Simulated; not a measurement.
**BiOCl (P4/nmm): how G0W0 depends on its starting point**

One-shot GW is not self-consistent; how far does the start matter for BiOCl (P4/nmm)?

Main program and level: unnamed code; G0W0 on several functionals, plane waves, PAW.

In doubt: masses and optical values from hybrid runs of this build are listed as unsure (step 4), which bears on the screening that GW takes from such a start.

## 1. The structure

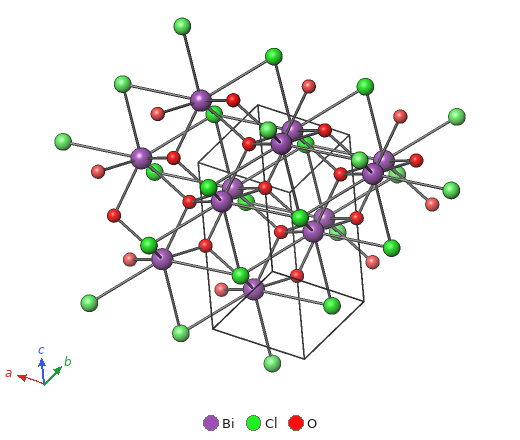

Start, viewed from a free direction; bismuth purple, chlorine green, oxygen red. 2×2×1 cells are drawn. Some periodic images of atoms are drawn too.

The cell and positions come from the Crystallography Open Database and are kept as given unless a step says otherwise. Spin-orbit coupling is left out unless a step names it. The default PAW set here is soft_2. Its files were made with PBE.

## 2. G0W0 on LDA

G0W0 replaces the xc potential by the self-energy, built once from these orbitals. Only a window of levels is corrected, while the sums run over the empty bands that the input names.

This step: G0W0 on LDA, plane waves, PAW.

input.yaml reads:

```yaml
crystal:
  lattice:
    - [3.88551, 0.0, 0.0]
    - [0.0, 3.88551, 0.0]
    - [0.0, 0.0, 7.3489]
  atoms:
    - { symbol: Bi, position: [0.5, 0.0, 0.32904] }
    - { symbol: Bi, position: [0.0, 0.5, 0.67096] }
    - { symbol: Cl, position: [0.0, 0.5, 0.1472] }
    - { symbol: Cl, position: [0.5, 0.0, 0.8528] }
    - { symbol: O, position: [0.0, 0.0, 0.5] }
    - { symbol: O, position: [0.5, 0.5, 0.5] }
kpoints:
  mp_grid: { grid: [4, 4, 2] }
hamiltonian:
  xc: lda
scf:
  occupations: { method: fixed }
gw:
  n_empty_bands: 712
  ecut_chi: 200.0
  qp_bands: [v2, c2]
  qp_kpoints: band_edges
  screening: { model: contour_deformation }
```

Run with:

```
> dft run input.yaml --threads 3 --pin off --max-ram 64512MiB --backend cuda --events-out ev --progress --plain --runs-dir out --devices 1 --max-vram 24GiB  # rebuilt from the run's record
```

Numbers of over 12 decimals in the logs are rounded to 6 here.

What it wrote:

```text
GPUs: using 1 of 1 available (devices: 1).
Engine: dft, x86_64-unknown-linux-gnu
Pseudopotentials: kind: paw
Pseudopotential: Bi, paw, valence charge 15, recommended cutoff 420 eV (normal), Bi.paw
Pseudopotential: Cl, paw, valence charge 7, recommended cutoff 420 eV (normal), Cl.paw
Pseudopotential: O, paw, valence charge 6, recommended cutoff 420 eV (normal), O.paw
Functional definition: SPW92
  exchange = slater_x
  correlation = pw_c
device memory: the entry about to start is reckoned to put 1.4 GiB on a device that reports 72.0 GiB free (of which the cap on the GPU budget leaves the run 24.0 GiB)
GPU FFT provider: cuFFT
GPU libraries: cuBLAS 13.8.1, cuFFT 12.4.0, cuSOLVER 12.3.2
Crystal: 6 atoms, lattice volume = 110.948 Å³
Basis set: ecut = 420 eV, 2177 PW (Γ)
Bands: 34, of which v1, the nominal top of the filled ones, is band 28 counted from 1 (27 counted from 0)
Symmetry: 16 space group operations
Space group: P4/nmm (ITA 129), of the structure as read, at distance tolerance 4.8e-5 Å
k-points: 12 of 32
Non-local potential: Bi, projectors of the file, l = 0: 2, l = 1: 2, l = 2: 2, l = 3: 2
Non-local potential: Cl, projectors of the file, l = 0: 2, l = 1: 2, l = 2: 2
Non-local potential: O, projectors of the file, l = 0: 2, l = 1: 2, l = 2: 1
PAW form: soft (Blöchl's): semilocal exchange-correlation on the pseudo side does not see the compensation charge
PAW frozen core: Bi, regenerated for the run's functional, and the local potential with it (the file was generated under x = pbe(κ = 0.804, μ = 0.219515), c = pbe(β = 0.066725))
PAW frozen core: Cl, regenerated for the run's functional, and the local potential with it (the file was generated under x = pbe(κ = 0.804, μ = 0.219515), c = pbe(β = 0.066725))
PAW frozen core: O, regenerated for the run's functional, and the local potential with it (the file was generated under x = pbe(κ = 0.804, μ = 0.219515), c = pbe(β = 0.066725))
PAW one-centre angular grid: Bi, 590 points (default); XC on 64 Gauss nodes
PAW one-centre angular grid: Cl, 110 points (default); XC on 64 Gauss nodes
PAW one-centre angular grid: O, 110 points (default); XC on 64 Gauss nodes
Initial density: superposition of atomic densities (neutral atoms: chi_scale 0, normalization atom), corrected by the library's trained network
Initial wavefunctions: pseudopotential atomic-orbital guess
GPU buffer pool allocated for 36450 grid points (all kernels)
GPU transforms: local potential and band sums: pruned to the plane-wave sphere, on 25×25×50
Functional: x = slater, c = lda
SCF iter   1: F=—  HF=-27373.204448 eV  |F-HF|=—  |Δ(HF+E_count)|=         —  Δρ=1.24e-2  dr2=1.69e-1  ethr=1.77e-3  ⟨swp⟩=5.0  Hψ=1546  notcnv=0  defer=46
preconditioner: auto → Resta (q_TF=auto, 2.434 Å⁻¹)  ε∞=3.6  [insulator: Δε(μ)=2.421 eV  Ē_g=16.512 eV  n_scr=28 (ndim 8)  ℏωp=26.4 eV  f_vac=0.006  ε∞_Penn≈3.6]
SCF iter   2: F=—  HF=-27373.167377 eV  |F-HF|=—  |Δ(HF+E_count)|=   3.71e-2  Δρ=5.61e-3  dr2=3.53e-2  ethr=3.02e-4  ⟨swp⟩=2.2  Hψ=741  notcnv=0  defer=48
SCF iter   3: F=—  HF=-27373.161084 eV  |F-HF|=—  |Δ(HF+E_count)|=   6.29e-3  Δρ=2.38e-3  dr2=5.14e-3  ethr=6.30e-5  ⟨swp⟩=2.0  Hψ=573  notcnv=0  defer=48
SCF iter   4: F=—  HF=-27373.159998 eV  |F-HF|=—  |Δ(HF+E_count)|=   1.09e-3  Δρ=9.98e-4  dr2=1.02e-3  ethr=9.17e-6  ⟨swp⟩=1.8  Hψ=423  notcnv=0  defer=48
SCF iter   5: F=—  HF=-27373.159741 eV  |F-HF|=—  |Δ(HF+E_count)|=   2.57e-4  Δρ=1.91e-4  dr2=3.92e-5  ethr=1.83e-6  ⟨swp⟩=2.6  Hψ=536  notcnv=0  defer=29
SCF iter   6: F=—  HF=-27373.159735 eV  |F-HF|=—  |Δ(HF+E_count)|=   5.46e-6  Δρ=3.05e-5  dr2=9.91e-7  ethr=6.99e-8  ⟨swp⟩=2.7  Hψ=601  notcnv=0  defer=22
SCF iter   7: F=-27373.159735 eV  HF=-27373.159735 eV  |F-HF|=4.50e-9  |Δ(HF+E_count)|=   2.37e-7  Δρ=4.28e-6  dr2=2.75e-8  ethr=1.79e-10  ⟨swp⟩=9.2  Hψ=1770  notcnv=0
SCF 1 converged in 7 iterations: F = -27373.159735 eV  dr2 = 2.75e-8
  greatest PAW one-centre occupation: 0.991 electrons in one spin orbital (limit 2), on the Bi atom at site 1 (counted from 0), in its partial waves of l = 2
device memory: the entry about to start is reckoned to put 1.9 GiB on a device that reports 72.0 GiB free (of which the cap on the GPU budget leaves the run 24.0 GiB)
NSCF: frozen V_eff on 12 k-points
the band table was solved once the SCF had ended and its energy, with any forces and stress, was formed, with the checks that follow a solve (1613 applications of the Hamiltonian). They found nothing against the state; the energy, forces and stress were not computed again (output.eigenvalues in the input reference)
device memory: the entry about to start is reckoned to put 5.2 GiB on a device that reports 71.9 GiB free (of which the cap on the GPU budget leaves the run 24.0 GiB)
NSCF: frozen V_eff on 12 k-points
G₀W₀ screening: q 1/12
[... further progress lines ...]
SCF converged after 7 iterations
Free energy (F): -27373.159735 eV
Harris-Foulkes:  -27373.159735 eV  (|F-HF|=4.50e-9)
Internal energy: -27373.159735 eV  (E = F + TS)
E sigma→0 (E₀):  -27373.159735 eV
Fermi energy:    7.520125 eV
--- Per-component energies (eV) ---
  E_band       = -210.405073
  E_kinetic    = 1273.331199
  E_local      = -4735.484706  (includes V_loc(G=0)·N_el)
  E_nonlocal   = 1296.615411
  E_hartree    = 1662.565846
  E_xc         = -660.007034
  E_vxc        = -721.134509  (∫ρ·V_xc dr)
  E_paw        = -22249.856456  (= ΣΔE_a)
  E_vpaw       = -648.873067  (= ΣTr[D̂ρ^β])
  E_aug_tail   = 0.004217  (compensation charges beyond the density's cutoff)
  E_ewald      = -3960.893269
  E_core_change = 0.565057  (= ΣΔE_core)
  E_smearing   = -0.000000  (= −TS)
  E_closure    = -0.000000  (closes the sum)
  Σ components = -27373.159735   (vs F -27373.159735, Δ=0.00e0)
--- Band table (eV; the first three rows and the last of 12) ---
  k-point 0: bands = [... 24 lower, 6.5547, 6.5547, 6.6140, 6.8038, 10.5917, 11.2706, 12.8213, 12.8213, ... 2 higher]
  k-point 1: bands = [... 24 lower, 6.8425, 6.8425, 7.1952, 7.2400, 10.0904, 10.4306, 12.8319, 12.8319, ... 2 higher]
  k-point 2: bands = [... 24 lower, 6.5821, 7.0880, 7.1954, 7.3186, 11.8077, 12.1687, 12.3415, 12.5179, ... 2 higher]
  k-point 11: bands = [... 24 lower, 6.2078, 6.2078, 6.9270, 6.9270, 12.0294, 12.0294, 13.5504, 13.5504, ... 2 higher]
--- G₀W₀: contour deformation, 7 samples at zero and on the imaginary axis and 1 off it, 32 q-points, 712 empty bands' worth ---
  eigenvalues of the whole cell's RPA ε∞ on this k-mesh (on a slab, of 1 + 4πα/V) = 5.2822, 6.6075, 6.6075; static W/v taken at q = 0 is 0.163066
  bands read: the sum over 740 bands ends inside a degenerate multiplet in 1 slot, whose members it reads at an even weight; the widest, k=1: bands 740 to 741 (counted from 1) at 1/2 each
  gw.qp_kpoints: band_edges: 12 of 12 stored k-points solved, in 2 passes; an edge of the gap read off the rows below is read off those points alone
    ik  band        ε_KS         Σx   Σc(E_QP)       V_xc       Z   E_QP_lin       E_QP  E_QP is
     0    27      6.6140   -21.2356     3.2017   -17.3162  0.7404     5.8870     5.8964  root
     0    28      6.8038   -21.6441     2.6291   -18.3828  0.7501     6.1654     6.1716  root
     0    29     10.5917   -10.9627    -3.9263   -15.4571  0.8059    11.1630    11.1599  root
     0    30     11.2706   -10.9516    -3.9118   -15.4379  0.7990    11.8484    11.8451  root
     1    27      7.1952   -23.7000     3.3160   -19.8728  0.7394     6.6801     6.6840  root
     1    28      7.2400   -21.1029     2.6170   -17.5574  0.7502     6.2967     6.3116  root
     1    29     10.0904    -9.9321    -3.7467   -14.2155  0.8110    10.6297    10.6271  root
     1    30     10.4306    -9.5404    -4.0734   -14.2123  0.8143    11.0326    11.0292  root
     2    27      7.1954   -22.5333     2.6363   -19.3450  0.7507     6.6391     6.6434  root
     2    28      7.3186   -21.7944     2.7037   -18.3099  0.7490     6.5284     6.5380  root
     2    29     11.8077   -11.4421    -3.9739   -16.1020  0.7916    12.4988    12.4937  root
     2    30     12.1687   -10.9084    -4.2404   -15.8330  0.7917    12.8586    12.8528  root
     3    27      7.0303   -21.4861     2.8261   -17.8291  0.7465     6.1875     6.1994  root
     3    28      7.4239   -22.8460     2.6359   -19.6469  0.7502     6.8564     6.8607  root
     3    29     11.5658   -11.5974    -3.8577   -16.0989  0.7913    12.2141    12.2096  root
     3    30     11.8146   -11.1153    -4.0959   -15.8724  0.7939    12.4807    12.4758  root
     4    27      7.5056   -22.0437     2.3519   -19.0305  0.7557     6.8383     6.8443  root
     4    28      7.5056   -22.0437     2.3519   -19.0305  0.7557     6.8383     6.8443  root
     4    29     12.0905   -11.2908    -3.9405   -15.8745  0.7903    12.7383    12.7337  root
     4    30     12.0905   -11.2908    -3.9405   -15.8745  0.7903    12.7383    12.7337  root
     5    27      7.5201   -21.8738     2.4408   -18.7285  0.7544     6.8087     6.8157  root
     5    28      7.5201   -21.8738     2.4408   -18.7285  0.7544     6.8087     6.8157  root
     5    29     11.8866   -10.9122    -3.9199   -15.4558  0.7948    12.5145    12.5104  root
     5    30     11.8866   -10.9122    -3.9199   -15.4558  0.7948    12.5145    12.5104  root
[...]
10    27      6.9266   -26.1317     4.3682   -21.4114  0.7225     6.5726     6.5745  root
    10    28      6.9266   -26.1317     4.3682   -21.4114  0.7225     6.5726     6.5745  root
    10    29     11.6114   -10.8820    -3.9796   -15.4740  0.8005    12.2276    12.2238  root
    10    30     11.6114   -10.8820    -3.9796   -15.4740  0.8005    12.2276    12.2238  root
    11    27      6.9270   -26.1275     4.3646   -21.4107  0.7225     6.5728     6.5748  root
    11    28      6.9270   -26.1275     4.3646   -21.4107  0.7225     6.5728     6.5748  root
    11    29     12.0294   -12.2410    -3.9767   -16.8096  0.7903    12.6251    12.6213  root
    11    30     12.0294   -12.2410    -3.9767   -16.8096  0.7903    12.6251    12.6213  root
```

Wall time 18 s (1 × NVIDIA H100 80GB HBM3 (shared by 3 runs) with 3 threads of AMD EPYC 7R13 (Zen 3), shared host); peak memory 2.4 GiB; 33 s of CPU time.

The column dr2 measures how far the density is from self-consistency, as an energy; F and HF (Harris–Foulkes) agree once it is small.

Numbers from this step:

```
bands summed                                 : 740
RPA ε∞ on this mesh (eigenvalues)            : 5.282, 6.607, 6.607
plane waves in the screening matrix          : 741
q-points in the mesh                         : 32
G0W0 gap on the mesh                         : 3.766 eV
k of the valence top                         : 0, 0.25, -0.5
k of the conduction bottom                   : 0, 0, -0.5
starting gap on the mesh                     : 2.570 eV
Z at the valence top                         : 0.7502
Z at the conduction bottom                   : 0.8110
least direct G0W0 gap on the computed points : 3.943 eV
```

The gap on the mesh goes from 2.57 eV to 3.77 eV, a correction of +1.20 eV, though a band edge has moved to another state.

## 3. G0W0 on PBE

One-shot GW remembers its start. Another functional's orbitals and levels show by how much.

This step: G0W0 on PBE, plane waves, PAW.

Changes to input.yaml since step 2:

```diff
@@ -15,3 +15,3 @@
 hamiltonian:
-  xc: lda
+  xc: pbe
 scf:
```

What it wrote:

```text
GPUs: using 1 of 1 available (devices: 1).
[...]
GPU FFT provider: cuFFT
GPU libraries: cuBLAS 13.8.1, cuFFT 12.4.0, cuSOLVER 12.3.2
Crystal: 6 atoms, lattice volume = 110.948 Å³
Basis set: ecut = 420 eV, 2177 PW (Γ)
Bands: 34, of which v1, the nominal top of the filled ones, is band 28 counted from 1 (27 counted from 0)
Symmetry: 16 space group operations
[...]
k-points: 12 of 32
[...]
GPU buffer pool allocated for 36450 grid points (all kernels)
[...]
SCF iter   1: F=—  HF=-28089.399727 eV  |F-HF|=—  |Δ(HF+E_count)|=         —  Δρ=1.42e-3  dr2=1.47e-3  ethr=1.77e-3  ⟨swp⟩=5.0  Hψ=1545  notcnv=0  defer=47
[...]
SCF iter   6: F=-28089.400458 eV  HF=-28089.400458 eV  |F-HF|=3.10e-8  |Δ(HF+E_count)|=   6.29e-7  Δρ=6.11e-6  dr2=2.51e-8  ethr=1.79e-10  ⟨swp⟩=9.2  Hψ=1635  notcnv=0
SCF 1 converged in 6 iterations: F = -28089.400458 eV  dr2 = 2.51e-8
[...]
NSCF: frozen V_eff on 12 k-points
[...]
G₀W₀ screening: q 1/12
[... further progress lines ...]
SCF converged after 6 iterations
Free energy (F): -28089.400458 eV
[...]
Internal energy: -28089.400458 eV  (E = F + TS)
E sigma→0 (E₀):  -28089.400458 eV
Fermi energy:    7.855748 eV
[...]
--- Band table (eV; the first three rows and the last of 12) ---
  k-point 0: bands = [... 24 lower, 6.8671, 6.8671, 6.9540, 7.1891, 11.0669, 11.7666, 13.3116, 13.3116, ... 2 higher]
  k-point 1: bands = [... 24 lower, 7.1252, 7.1252, 7.5311, 7.5550, 10.5742, 10.9879, 13.3304, 13.3304, ... 2 higher]
  k-point 2: bands = [... 24 lower, 6.8721, 7.3780, 7.5722, 7.6281, 12.3154, 12.6715, 12.7969, 13.0129, ... 2 higher]
  k-point 11: bands = [... 24 lower, 6.5172, 6.5172, 7.2835, 7.2835, 12.4544, 12.4544, 14.0456, 14.0456, ... 2 higher]
[...]
0    27      6.9540   -21.0511     3.1903   -16.8990  0.7445     5.9752     5.9924  root
     0    28      7.1891   -22.1097     2.8007   -18.4948  0.7521     6.3648     6.3749  root
     0    29     11.0669   -10.7773    -3.8519   -14.8654  0.8090    11.3036    11.3031  root
     0    30     11.7666   -10.7352    -3.8606   -14.8328  0.8026    12.0042    12.0036  root
     1    27      7.5311   -21.1959     2.6691   -17.4406  0.7538     6.4247     6.4449  root
     1    28      7.5550   -23.7797     3.3683   -19.7246  0.7426     6.8613     6.8683  root
     1    29     10.5742    -9.7900    -3.6759   -13.6576  0.8139    10.7662    10.7658  root
     1    30     10.9879    -9.4308    -3.9924   -13.6020  0.8164    11.1671    11.1667  root
[...]
11    27      7.2835   -26.1965     4.4287   -21.2742  0.7253     6.7861     6.7899  root
    11    28      7.2835   -26.1965     4.4287   -21.2742  0.7253     6.7861     6.7899  root
    11    29     12.4544   -12.0627    -3.9015   -16.3041  0.7943    12.7954    12.7943  root
    11    30     12.4544   -12.0627    -3.9015   -16.3041  0.7943    12.7954    12.7943  root
```

Wall time 17 s (1 × NVIDIA H100 80GB HBM3 (shared by 3 runs) with 3 threads); peak memory 2.4 GiB.

Numbers from this step:

- bands summed: 740
- RPA ε∞ on this mesh (eigenvalues): 4.965, 6.246, 6.246
- plane waves in the screening matrix: 741
- q-points in the mesh: 32
- G0W0 gap on the mesh: 3.737 eV
- k of the valence top: 0, 0.25, -0.5
- k of the conduction bottom: 0, 0, -0.5
- starting gap on the mesh: 2.718 eV
- Z at the valence top: 0.7533
- Z at the conduction bottom: 0.8139
- least direct G0W0 gap on the computed points: 3.898 eV

Against the run with 4×4×2 mesh, 712 empty bands, screening to 200 eV on LDA, the gap moves by −0.03 eV, while the start moved by +0.15 eV.

## 4. G0W0 on HSE06

This step: G0W0 on HSE06, plane waves, PAW.

Changes to input.yaml since step 3:

```diff
@@ -15,3 +15,3 @@
 hamiltonian:
-  xc: pbe
+  xc: hse06
 scf:
```

What it wrote:

```text
GPUs: using 1 of 1 available (devices: 1).
[...]
davidson cushion auto → on  (no smearing: the cushion is to keep the highest requested band from converging to the state above it; pin scf.eigensolver.cushion to override)
[...]
GPU FFT provider: cuFFT
GPU libraries: cuBLAS 13.8.1, cuFFT 12.4.0, cuSOLVER 12.3.2
Crystal: 6 atoms, lattice volume = 110.948 Å³
Basis set: ecut = 420 eV, 2177 PW (Γ)
[...]
1    29     10.8175    -9.4687    -3.6295   -13.2368  0.8374    10.9563    10.9561  root
     1    30     11.2837    -9.1300    -3.9030   -13.1136  0.8392    11.3643    11.3643  root
[...]
10    27      6.2943   -21.5969     2.6473   -18.4576  0.7809     5.7993     5.8022  root
    10    28      6.2943   -21.5969     2.6473   -18.4576  0.7809     5.7993     5.8022  root
    10    29     12.3882   -10.4225    -3.8013   -14.4370  0.8286    12.6018    12.6014  root
    10    30     12.3882   -10.4225    -3.8013   -14.4370  0.8286    12.6018    12.6014  root
[key lines of the parts left out:]
Free energy (F): -28097.419242 eV
Fermi energy:    7.120387 eV
```

Run time: 64 s. Hardware: 1 × NVIDIA H100 80GB HBM3 (shared by 3 runs) with 3 threads; peak memory 2.6 GiB.

Numbers from this step:

```
bands summed                                 : 740
RPA ε∞ on this mesh (eigenvalues)            : 4.070, 4.969, 4.969
plane waves in the screening matrix          : 741
G0W0 gap on the mesh                         : 4.275 eV
k of the valence top                         : 0, -0.5, 0
k of the conduction bottom                   : 0, 0, -0.5
starting gap on the mesh                     : 3.697 eV
least direct G0W0 gap on the computed points : 4.447 eV
```

Against the run with 4×4×2 mesh, 712 empty bands, screening to 200 eV on PBE, the gap moves by +0.54 eV, while the start moved by +0.98 eV.

## 5. The starts together

All on the 4×4×2 mesh with 712 empty bands and screening to 200 eV. Times are wall times on 1 × NVIDIA H100 80GB HBM3 (shared by 3 runs) with 3 threads of AMD EPYC 7R13 (Zen 3), shared host, good to a factor of about two.

| start | starting gap (eV) | shift (eV) | G0W0 gap (eV) | RPA ε∞ (harmonic mean) | Z (valence, conduction) | time |
| --- | --- | --- | --- | --- | --- | --- |
| LDA | 2.57 | +1.20 | 3.77 | 6.10 | 0.75, 0.81 | 18 s |
| PBE | 2.72 | +1.02 | 3.74 | 5.75 | 0.75, 0.81 | 17 s |
| HSE06 | 3.70 | +0.58 | 4.28 | 4.63 | 0.79, 0.84 | 64 s |

How the two edges are built up, in eV (the quasiparticle level is the starting level plus Σx plus Σc less Vxc):

| run | edge | start | Σx | Σc | Vxc | Z | QP |
| --- | --- | --- | --- | --- | --- | --- | --- |
| LDA | valence top | 7.42 | -22.85 | 2.64 | -19.65 | 0.75 | 6.86 |
| LDA | conduction bottom | 10.09 | -9.93 | -3.75 | -14.22 | 0.81 | 10.63 |
| PBE | valence top | 7.78 | -22.96 | 2.71 | -19.49 | 0.75 | 7.03 |
| PBE | conduction bottom | 10.57 | -9.79 | -3.68 | -13.66 | 0.81 | 10.77 |
| HSE06 | valence top | 7.12 | -22.09 | 2.06 | -19.60 | 0.79 | 6.68 |
| HSE06 | conduction bottom | 10.82 | -9.47 | -3.63 | -13.24 | 0.84 | 10.96 |

For a hybrid start, Vxc holds its share of exact exchange. Where G0W0 reorders the edges (LDA and PBE), the two states listed lie further apart at the start than the starting gap.

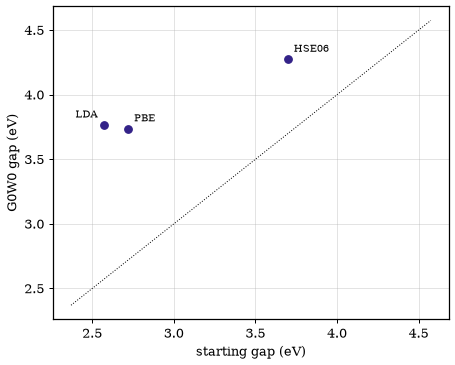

G0W0 gap against starting gap; on the dotted line the correction would vanish.

## 6. What came out

```
G0W0@LDA     : 3.77 eV (start 2.57 eV)
G0W0@PBE     : 3.74 eV (start 2.72 eV)
G0W0@HSE06   : 4.28 eV (start 3.70 eV)
known limits : not at the basis limit; no spin-orbit coupling; coarse k mesh
```

In words: The starting gaps span 1.13 eV and the G0W0 gaps 0.54 eV. Between LDA and HSE06, 0.51 eV of the 1.13 eV survives, 45 %. The order is not kept throughout: PBE starts 0.15 eV above LDA and ends 0.03 eV below it, so orbitals matter beside the gap. HSE06 screens less than LDA (ε∞ 4.63 against 6.10). Of the 0.51 eV by which its G0W0 gap is higher, the correlation part gives +0.70 eV, and exchange with the one-particle terms, which follow the orbitals, −0.19 eV. The smallest correction, +0.58 eV, is on HSE06, the start nearest to reproducing itself. Bands and cutoff are finite, so the gap is not at the basis limit. The miss can reach some tenths of an eV and take either sign; the mesh is an error of its own. The 4×4×2 mesh is coarse for this cell (its supercell is 15 Å along the shortest edge). The RPA ε∞ on it, from the LDA start, is 5.28 and 6.61; such meshes misread the long-range screening, most where the gap is narrow. Where an edge is built on 6p states of lead, bismuth or thallium, scalar-relativistic gaps usually stand too wide, by a few tenths to over one eV. The many-body steps are scalar-relativistic: spin-orbit coupling is not in them.

[Paths, hosts, dates, memory and timing lines, banners, echoed tables and standing remarks are left out of the program output.]

[Logs are printed without paths, hosts, clocks, repeated set-up lines and the standing remarks that a program may print on its own settings, such as how far it seeks lower states.]

[Runs of the session that timed out or met a known fault of the program may be left out.]

[Cells called generated may have been cut or substituted from an entry of the Crystallography Open Database or the Materials Project.]

[Hosts, paths, dates, database ids (printed as entryN), source tags and the programs' standing remarks are cut or masked in the printed files.]
